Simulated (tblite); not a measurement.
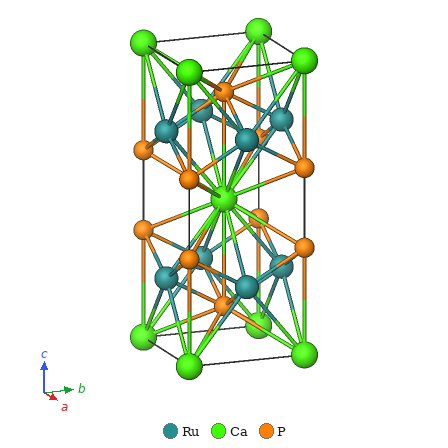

System: CaP₂Ru₂, space group I4/mmm (No. 139). The picture shows the conventional cell.

Input file:
```
import json
import numpy as np
from ase import Atoms
from ase.units import Bohr, Hartree, GPa, kB
from tblite.interface import Calculator

atoms = Atoms(['Ru', 'Ru', 'Ca', 'P', 'P'],
    cell=[[-2.0232976856, 2.0232976856, 4.9636705479],
     [2.0232976856, -2.0232976856, 4.9636705479],
     [2.0232976856, 2.0232976856, -4.9636705479]],
    scaled_positions=[[0.2500000000, 0.7500000000, 0.5000000000],
     [0.7500000000, 0.2500000000, 0.5000000000],
     [0.0000000000, 0.0000000000, 0.0000000000],
     [0.3642886000, 0.3642886000, 0.0000000000],
     [0.6357114000, 0.6357114000, 0.0000000000]],
    pbc=True)
n = len(atoms)
atoms = atoms.repeat((2, 2, 3))
calc = Calculator("GFN1-xTB", atoms.numbers, atoms.positions / Bohr, charge=0, uhf=0,
                  lattice=atoms.cell[:] / Bohr, periodic=atoms.pbc)
calc.set("accuracy", 1.0)
calc.set("temperature", 580.2 * kB / Hartree)
calc.set("max-iter", 150)
res = calc.singlepoint()
energy = res.get("energy") * Hartree
forces = -res.get("gradient") * Hartree / Bohr
stress = res.get("virial") * Hartree / atoms.get_volume() / GPa
levels, occ = np.atleast_2d(res.get("orbital-energies")) * Hartree, np.atleast_2d(res.get("orbital-occupations"))
print(f"energy per atom {energy / len(atoms):.6f} eV, pressure {-np.trace(stress) / 3:.3f} GPa")
for s, f, c in zip(atoms.symbols[:n], forces, res.get("charges")):
    print(f"{s:2s} force {f[0]:10.5f} {f[1]:10.5f} {f[2]:10.5f} eV/A  charge {c:8.4f}")
json.dump(dict(energy=energy, forces=forces.tolist(), stress=stress.tolist(), charges=res.get("charges").tolist(),
               levels=levels.tolist(), occupations=occ.tolist()), open("results.json", "w"))
```

Launched with:
```bash
python run.py
```

Computed with tblite 0.8.0: tight-binding or semiempirical theory, no spin polarisation; energies at scaled volumes of the given cell, shape and fractions fixed, counted from the fit's minimum, third-order Birch-Murnaghan fit. Level: GFN1-xTB.

- k mesh: 1×1×1
- occupations: Fermi–Dirac
- smearing width: 0.05 eV
- potentials: the method's own minimal valence basis
- program settings: supercell 2,2,3

Predict the energy against volume. The volume takes the values 15.28, 15.61, 15.93, 16.26, 16.58, 16.91, 17.23 Å³/atom.

A third-order Birch–Murnaghan fit gives V0 = 16.55 Å³/atom, B0 = 136 GPa and B′ = 5.6. The energy is 49.19 meV/atom at volume 15.28 Å³/atom and 10.87 meV/atom at 17.23 Å³/atom; the lowest computed point is at volume 16.58 Å³/atom (0.02 meV/atom), and no other minimum shows.

```json
{"volume (Å³/atom)": "15.28", "energy (meV/atom)": "49.19"}
{"volume (Å³/atom)": "15.61", "energy (meV/atom)": "26.00"}
{"volume (Å³/atom)": "15.93", "energy (meV/atom)": "10.68"}
{"volume (Å³/atom)": "16.26", "energy (meV/atom)": "2.30"}
{"volume (Å³/atom)": "16.58", "energy (meV/atom)": "0.02"}
{"volume (Å³/atom)": "16.91", "energy (meV/atom)": "3.11"}
{"volume (Å³/atom)": "17.23", "energy (meV/atom)": "10.87"}
```

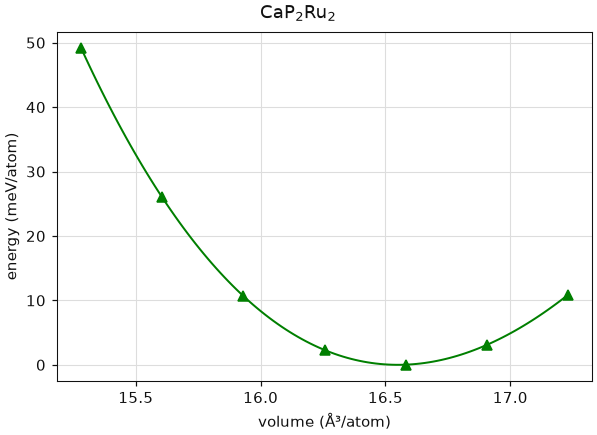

Caveats: gamma point supercell; shape and atomic fractions are frozen while scaling, which makes layered, chain and framework solids too stiff.

Timing: 8 timed runs behind this took 6.6 to 48 s of wall time each (median 6.9 s), on one thread of Arm Neoverse V1. The hosts were shared with other jobs.
